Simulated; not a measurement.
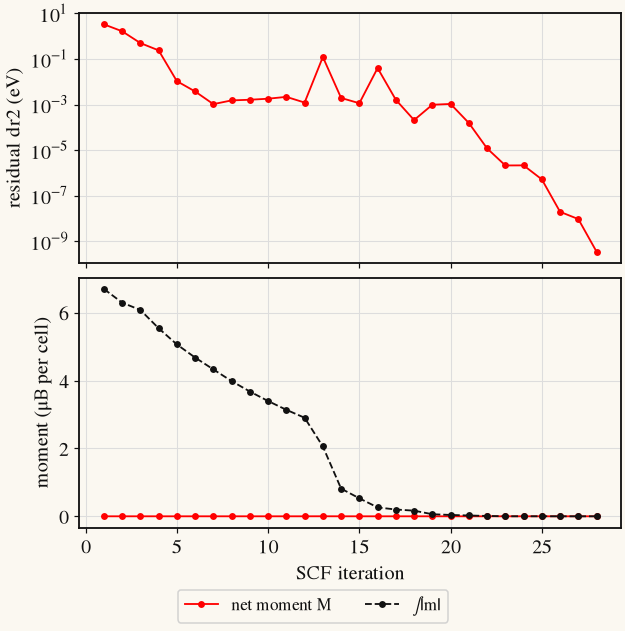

The plot shows the SCF iterations of a calculation: density residual dr2, magnetic moments. dr2 is the charge part; the magnetisation has a residual of its own.

V3Sn (Pm-3n, 8 atoms in the cell); DFT, PBE, PAW, plane waves, scalar-relativistic; cutoff 420 eV, 5×5×5 k-mesh, Fermi–Dirac smearing of 0.1 eV, collinear spins.
Setting under test: opposed moments ↑↓↑↓↓↑, no search for lower states.

Was self-consistency reached?

The run converged; it took 28 iterations. The residual falls unevenly and jumps up by a factor of two or more 3 times on the way down, most sharply at step 13 (by a factor of about 100). The program keeps the magnetisation out of the quasi-Newton mixer until iteration 11 and then restarts the mixer with it. The program put off closing at iteration 26, as the moment had not settled.

Read the residual at the first and at the last step drawn.

It starts near 3 and ends near 3 × 10⁻¹⁰ eV.

What happens to the magnetisation?

The net moment stays at 0.00 μB per cell. ∫|m| ends at 0.0 μB, so the magnetism dies out.

Timing: the run behind this (8 atoms in its input) took 78 s of wall time on 2 threads (processor not recorded). The program was a development build.
